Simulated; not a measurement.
# Bands by layer and vacuum level of the (100) face of CsCl-type TiAu (10-atom slab), part 2 of 2

Wanted: the bands by layer, the work function or ionisation potential, and valence spectra of the (100) face of CsCl-type TiAu (10-atom slab). Spin–orbit coupling is left out of the bands unless a step names it.

DFT, LDA, plane-wave PAW, default files, scalar-relativistic.

So far: Starting point; Layer-resolved bands, DOS and potential.

## Step 2: Layer-resolved bands, DOS and potential (continued)

The planar mean, electrostatic potential oscillates, so the rows of the table below give means over windows of 2 Å about each position, cut where the curve ends. Its maxima inside the range that stand out by 2 % of the span (Å: eV): 7.8: -5.23, 9.5: -5.41, 11.0: -5.45, 12.8: -7.68, 14.0: -6.51, 15.8: -7.13, 16.9: -7.92, 18.8: -4.72, 26.6: 5.29. Its minima: 7.0: -8.41, 8.7: -11.1, 10.3: -8.58, 11.9: -11.5, 13.3: -8.88, 14.9: -11.5, 16.4: -8.95, 17.8: -11.5, 20.7: -11.5.

From the Fermi level. Planar mean, electrostatic potential against z; means over each step:

```tsv
z (Å)	planar mean, electrostatic potential (eV)
0	4.32
2	4.09
4	3.95
6	-1.35
8	-8.33
10	-7.17
12	-9.11
14	-8.75
16	-8.62
18	-8.63
20	-9.43
22	0.199
24	5.26
26	5.28
28	4.91
```

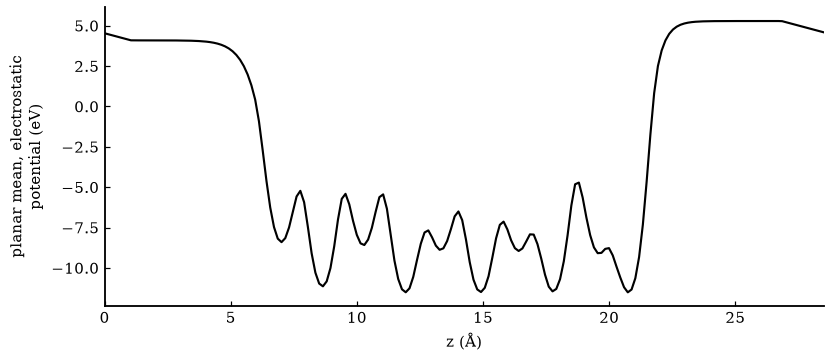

Planar mean, electrostatic potential against z.

The intensity has structure finer than the step of the table below, so its rows give means over 1 eV, whole bins alone (the curve runs from -10.8 to 1.43 eV). Peaks (eV: height): Au L-beta5 -5.1: 100.0; Ti L-alpha -5.2: 19.8, -0.2: 99.5.

Shapes are the site's partial DOS without matrix elements, which overweights lines from ligand s bands. The intensity by emission energy less the core level's binding energy, zero at the Fermi level; means over each step; values in % of the unpolarised maximum:

```tsv
emission energy less the core level's binding energy (eV)	Au L-beta5	Ti L-alpha
-10	26.5	0.139
-9	37.0	0.224
-8	52.4	0.553
-7	72.7	4.21
-6	91.8	14.7
-5	99.1	17.8
-4	89.9	9.09
-3	71.2	8.27
-2	53.0	16.0
-1	38.9	43.0
0	28.7	57.1
```

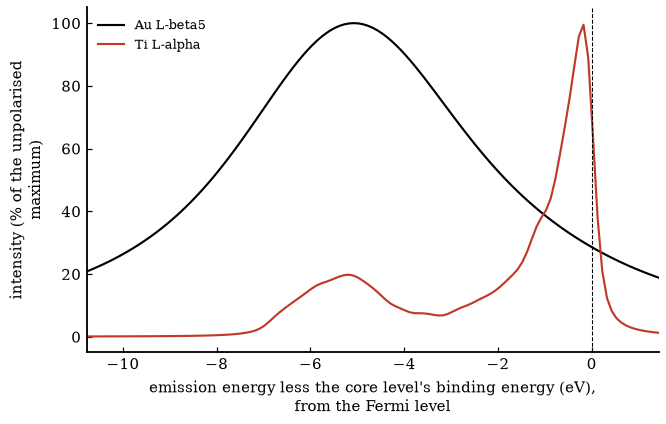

Intensity against emission energy less the core level's binding energy.

Sums over each group's atoms; left-over states aren't shared out by site. Site centres, by row:

```tsv
group	element	shell	occupied states	centre of occupied part (eV)	centre up to the window's top (eV)
layer 1	Au	6s	1.247	-3.958	-3.731
layer 1	Au	5d	9.544	-4.477	-4.38
layer 2	Ti	4s	0.9112	-4.523	-4.328
layer 2	Ti	3d	2.96	-2.199	-1.057
layer 3	Au	6s	1.156	-5.141	-5.018
layer 3	Au	5d	9.498	-5.048	-4.966
middle	Au	6s	1.141	-5.209	-5.027
middle	Au	5d	9.476	-5.127	-5.034
middle	Ti	4s	0.9048	-4.667	-4.523
middle	Ti	3d	2.998	-2.187	-1.153
other layers	Ti	4s	2.814	-3.973	-3.722
other layers	Ti	3d	8.805	-1.828	-0.8538
other layers	Au	6s	2.355	-4.97	-4.785
other layers	Au	5d	18.99	-4.961	-4.872
```

Recipe: projected DOS times atomic cross section and asymmetry factor (linear light, 10° from the polarisation), occupied states only, Fermi edge at 300 K, a Lorentzian width of 0.05 eV growing by 0 eV per eV of binding energy, and a resolution of 0.15 eV. Each atom is damped by exp[−depth/(λ cos θ)], θ = 0° from the normal, λ from the universal curve. Curves are cut 10 eV under the photon energy, above any shell that the free atom's threshold puts out of reach, or at the lower edge of the window: 10.8 eV at 21.2 eV, 10.8 eV at 60 eV, 10.8 eV at 1486.7 eV, 10.8 eV at 8047.8 eV and 10.8 eV at 9251.7 eV. A star in tables and legends marks shells that hold the states left over by the projection (2.6 % of the filled ones), a stand-in for orbitals that the files don't project on. Matrix elements of the solid and inelastic losses aren't modelled, nor non-dipole terms, which matter above 3 keV.

How the area divides among the shells (%):

```tsv
shell	21.2 eV	60 eV	1486.7 eV	8047.8 eV	9251.7 eV
Au 6s	0.4	0.1	1.7	5.6	6.7
Au 5d	76.3	83.6	96.4	92.7	91.5
Ti 4s	0.6	0.3	1.0	1.4	1.5
Ti 3d	22.3	16.0	0.8	0.0	0.0
```

Cross sections used, in Mb an electron:

```tsv
shell	21.2 eV	60 eV	1486.7 eV	8047.8 eV	9251.7 eV
Au 6s	0.081	0.010	2.8e-4	1.5e-5	1.1e-5
Au 5d	3.0	1.3	0.0024	3.9e-5	2.6e-5
Ti 4s	0.081	0.043	2.3e-4	4.7e-6	3.3e-6
Ti 3d	2.5	1.2	9.2e-5	7.8e-8	4.2e-8
```

Regions along c: top from 18.7 to 24.9 Å, middle from 11.7 to 16.1 Å, bottom from 3.0 to 9.4 Å.

States with weight above 0.08 nearest the zero at M of the zone, within the window kept, -8.0 to 1.0 eV (levels that the program groups as degenerate share a row):

```tsv
E (eV)	weight, total	weight, top	weight, middle	weight, bottom
-2.17	1.00	0.70	0.15	0.01
-2.01	2.00	0.10	1.15	0.08
-2.00	1.00	0.01	0.18	0.39
-1.70	2.00	0.27	0.36	0.37
-1.58	1.00	0.00	0.04	0.84
-1.30	2.00	0.32	0.54	0.62
-0.85	2.00	0.14	0.81	0.51
0.34	2.00	1.55	0.12	0.01
0.56	1.00	0.06	0.45	0.13
0.84	1.00	0.15	0.08	0.46
```

States with weight above 0.08 nearest the zero at Γ of the zone, within the window kept, -8.0 to 1.0 eV (levels that the program groups as degenerate share a row):

```tsv
E (eV)	weight, total	weight, top	weight, middle	weight, bottom
-0.47	1.00	0.22	0.17	0.31
-0.21	1.00	0.32	0.19	0.34
-0.12	1.00	0.33	0.17	0.33
0.04	1.00	0.16	0.09	0.53
0.08	1.00	0.28	0.16	0.14
0.14	1.00	0.01	0.55	0.24
0.17	2.00	0.17	1.00	0.10
0.27	1.00	0.03	0.17	0.25
0.39	1.00	0.11	0.46	0.02
0.49	2.00	0.46	0.20	0.46
```

The largest force component on a free atom is 0.028 eV/Å, so the atoms are at rest for these settings too. At the Fermi level the DOS is 19.66 states/eV a cell, and on the broadened curves Ti 3d holds 82 % of the total there.

## Step 3: Constant-energy maps

Analysers record intensity over the zone at fixed energy, so the same weights are taken on a square grid of wave vectors.

Input file input.yaml:

```yaml
crystal:
  lattice:
    - [3.254, 0.0, 0.0]
    - [0.0, 3.254, 0.0]
    - [0.0, 0.0, 28.643]
  atoms:
    - { symbol: Au, position: [1.0, 1.0, 0.7291650451] }
    - { symbol: Ti, position: [0.5, 0.5, 0.6816932467] }
    - { symbol: Au, position: [1.0, 1.0, 0.6227160759] }
    - { symbol: Ti, position: [0.5, 0.5, 0.5721931815] }
    - { symbol: Au, position: [1.0, 1.0, 0.5197667241] }
    - { symbol: Ti, position: [0.5, 0.5, 0.4657927789] }
    - { symbol: Au, position: [1.0, 1.0, 0.414795936] }
    - { symbol: Ti, position: [0.5, 0.5, 0.357993227] }
    - { symbol: Au, position: [1.0, 1.0, 0.301190518] }
    - { symbol: Ti, position: [0.5, 0.5, 0.244387809] }
kpoints:
  mp_grid: { grid: [12, 12, 1] }
scf:
  occupations: { method: fermi_dirac, width: 0.05 }
  n_extra_bands: 11
hamiltonian:
  xc: lda
  pseudopotentials: { kind: paw }
output:
  forces: true
  write_potential: true
  volumetric_format: []
  eigenstates:
    kpoints:
      - [0.3800854, 0.3800854, 0.0]
      - [0.4575748, 0.3800854, 0.0]
      - [-0.4649359, 0.3800854, 0.0]
      - [-0.3874466, 0.3800854, 0.0]
      - [-0.3099573, 0.3800854, 0.0]
      - [-0.232468, 0.3800854, 0.0]
      # [... 37 more points ...]
      - [0.0, -0.0774893, 0.0]
      - [0.0, 0.0, 0.0]
    e_range: [-3.0, 1.5]
    unfold:
      supercell_matrix: [[1, 0, 0], [0, 1, 0], [0, 0, 1]]
      layers:
        axis: 3
        edges: [0.104738, 0.329592, 0.409815, 0.563738, 0.652204, 0.868814]
efield:
  axis: 3
  dipole_correction: true
```

Command:

```sh
dft run input.yaml --threads 8 --pin off --max-ram 20480MiB --backend cpu --events-out ev --progress --plain --runs-dir out
```

Numbers of over 12 decimals in the logs are rounded to 6 here.

What it wrote:

```text
[...]
Crystal: 10 atoms, lattice volume = 303.287 Å³
Basis set: ecut = 420 eV, 5975 PW (Γ)
Bands: 89, of which v1, the nominal top of the filled ones, is band 78 counted from 1 (77 counted from 0)
Symmetry: 8 space group operations
[...]
k-points: 28 of 144
[...]
SCF iter   1: F=—  HF=-76576.871755 eV  |F-HF|=—  |Δ(HF+E_count)|=         —  Δρ=1.00e-2  dr2=5.91e0  ethr=1.77e-3  p=-0.083 e·Å  D=-4.95e-2 V/Å  ΔV_dip=1.42 eV  dr2_dipole=4.64e0  V_vac-E_F(+/−)=5.35/3.95 eV  ⟨swp⟩=7.6  Hψ=9622  notcnv=0
[...]
SCF iter   9: F=-76576.845077 eV  HF=-76576.845077 eV  |F-HF|=2.92e-9  |Δ(HF+E_count)|=   3.55e-9  Δρ=3.12e-6  dr2=5.08e-8  ethr=6.45e-11  p=-0.070 e·Å  D=-4.18e-2 V/Å  ΔV_dip=1.20 eV  dr2_dipole=7.79e-9  V_vac-E_F(+/−)=5.29/4.09 eV  ⟨swp⟩=14.1  Hψ=21429  notcnv=0
[...]
SCF 1 converged in 9 iterations: F = -76576.845077 eV  dr2 = 5.08e-8
[...]
NSCF: frozen V_eff on 45 k-points
[...]
SCF converged after 9 iterations
Free energy (F): -76576.845077 eV
[...]
Internal energy: -76576.681795 eV  (E = F + TS)
E sigma→0 (E₀):  -76576.763436 eV
Entropy (-TS):   -0.163282 eV (-16.328 meV/atom)
Fermi energy:    7.704931 eV
Dipole field:    D = -0.041931 V/Å  (p = -0.070279 e·Å, saw-weighted, corrected)
Work function:   Φ+ = 5.2894 eV   Φ− = 4.0881 eV
[...]
--- Forces (eV/Å), atoms counted from 1 ---
  atom   1  Au    -0.00000000     0.00000000     0.00021060
  atom   2  Ti    -0.00000000     0.00000000     0.02297569
  atom   3  Au    -0.00000000     0.00000000    -0.02798207
  atom   4  Ti     0.00000000     0.00000000     0.01180467
  atom   5  Au    -0.00000000     0.00000000     0.00297693
  atom   6  Ti     0.00000000     0.00000000     0.00118688
  atom   7  Au    -0.00000000     0.00000000    -0.36255493
  atom   8  Ti    -0.00000000     0.00000000    -0.31707148
  atom   9  Au    -0.00000000     0.00000000    -0.48534131
  atom  10  Ti    -0.00000000     0.00000000     1.15370870
  max |Σ_I F_I| component: 8.63e-5 eV/Å
--- Band table (eV; the first three rows and the last of 28) ---
  k-point 0: bands = [... 74 lower, 7.4989, 7.5830, 7.7489, 7.7813, 7.8462, 7.8714, 7.8714, 7.9736, ... 7 higher]
  k-point 1: bands = [... 74 lower, 7.5419, 7.5612, 7.7282, 7.7986, 7.8182, 7.9419, 7.9637, 8.0095, ... 7 higher]
  k-point 2: bands = [... 74 lower, 7.5330, 7.6114, 7.6817, 7.7709, 7.8269, 7.9430, 8.0512, 8.0784, ... 7 higher]
  k-point 27: bands = [... 74 lower, 6.4044, 6.4044, 6.8513, 6.8513, 8.0410, 8.0410, 8.2685, 8.5466, ... 7 higher]
```

Wall time 42 s (8 threads of Arm Neoverse V1, shared host); peak memory 1.8 GiB.

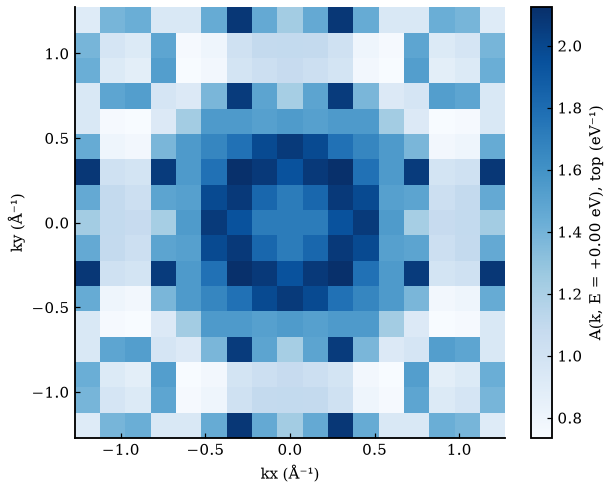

A(k, E = +0.00 eV), top over kx and ky. Zero: Fermi level; centre [0, 0, 0]; axes [1, 0, 0], [0, 1, 0].

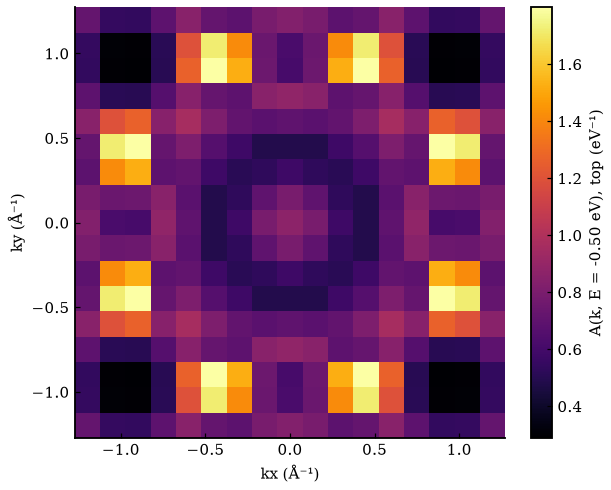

A(k, E = -0.50 eV), top over kx and ky. Zero: Fermi level; centre [0, 0, 0]; axes [1, 0, 0], [0, 1, 0].

Levels are drawn here with a half width of 0.2 eV, so heights of A(k,E) don't compare between steps with other widths.

In the map at +0.00 eV the intensity peaks 0.42 Å⁻¹ from the map's centre (the map runs past the first zone), and 100 % of the points pass 30 % of that peak; the grid step of 0.15 Å⁻¹ is coarse against sharp contours.

## Step 4: Outcome

| Property | Result |
| --- | --- |
| work function | 5.29 eV (other face 4.09 eV) |
| Au 5d centre of the filled part above −10 eV, from the plotted curve, layer 1 | -4.48 eV |
| Au 5d centre of the filled part above −10 eV, from the plotted curve, layer 3 | -5.05 eV |
| Au 5d centre of the filled part above −10 eV, from the plotted curve, middle | -5.13 eV |
| Ti 3d centre of the filled part above −10 eV, from the plotted curve, middle | -2.24 eV |

**Reading.** The Fermi level of the (100) face of CsCl-type TiAu (10-atom slab) lies 5.29 eV (other face 4.09 eV) below the vacuum. Only the strongest levels a point were stored, too few to count surface states. At 21.2 eV the valence spectrum has its highest listed peaks within 10.4 eV at 0.1 eV (Ti 3d), 4.8 eV (Au 5d) and 5.2 eV (Au 5d). At 1486.7 eV the valence spectrum has its highest listed peaks within 10.4 eV at 4.8 eV (Au 5d) and 5.2 eV (Au 5d). The shell named is the one with most of the intensity, cross sections included, not always the one with most states there. Semilocal functionals put filled localised shells such as Au 5d too near the top of the filled states. Small or evenly spaced maxima in the DOS and spectra can be ripples of the k-mesh or the slab's few quantum-well levels. Spin–orbit coupling is left out, which matters for the heavy atoms here. The slab's own atoms span 13.9 Å, so bulk bands appear as a few quantum-well levels, and states of the two faces can mix. The program warns of density or levels in the vacuum in some of these runs, so vacuum levels and energy differences can be a little off.

[Logs are printed without paths, hosts, clocks, repeated set-up lines and the standing remarks that a program may print on its own settings, such as how far it seeks lower states.]

[Hosts, paths, dates, database ids (printed as entryN), source tags and the programs' standing remarks are cut or masked in the printed files.]

[Maps of the electrostatic potential energy from the program leave out the sawtooth potential of an applied field or a dipole correction, so their vacuum need not be flat; work functions include it.]
